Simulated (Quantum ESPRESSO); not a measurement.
# Neighbours in CsBr, shell by shell

CsBr, cubic, space group Pm3̄m (No. 221), a = 4.138 Å. The picture shows the structure after relaxing cell and atoms with LDA in Quantum ESPRESSO.

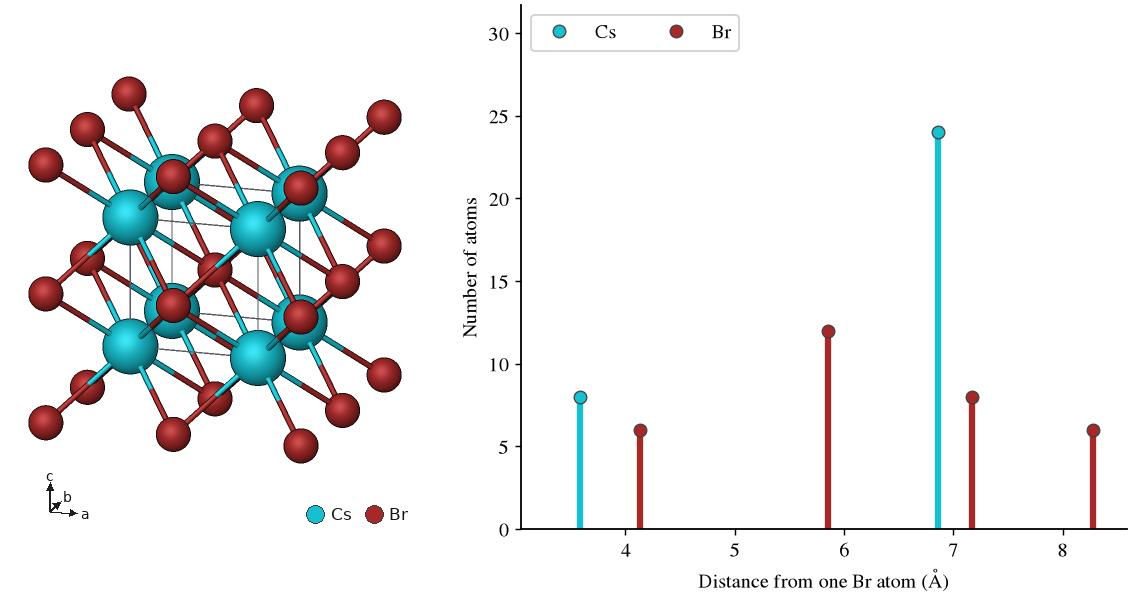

Counting outward from one Br, the atoms come in shells: 8 Cs at 3.58 Å, 6 Br at 4.14 Å, 12 Br at 5.85 Å and 24 Cs at 6.86 Å. A pair distribution function has its peaks at these distances, each broadened by the atoms' motion. The nearest other Br atoms lie 4.14 Å away, 1.15 times as far as the first shell.

| distance (Å) | element | atoms |
| --- | --- | --- |
| 3.584 | Cs | 8 |
| 4.138 | Br | 6 |
| 5.852 | Br | 12 |
| 6.862 | Cs | 24 |
| 7.167 | Br | 8 |
| 8.276 | Br | 6 |

Measured cost: 20 s on 4 MPI ranks of Arm Neoverse V1, shared host (Quantum ESPRESSO's pw.x, cell relaxation, LDA, CsBr, 2 atoms, k-mesh 6×6×6, cutoff 653.1 eV).

[This study's Quantum ESPRESSO runs used version 7.5.]
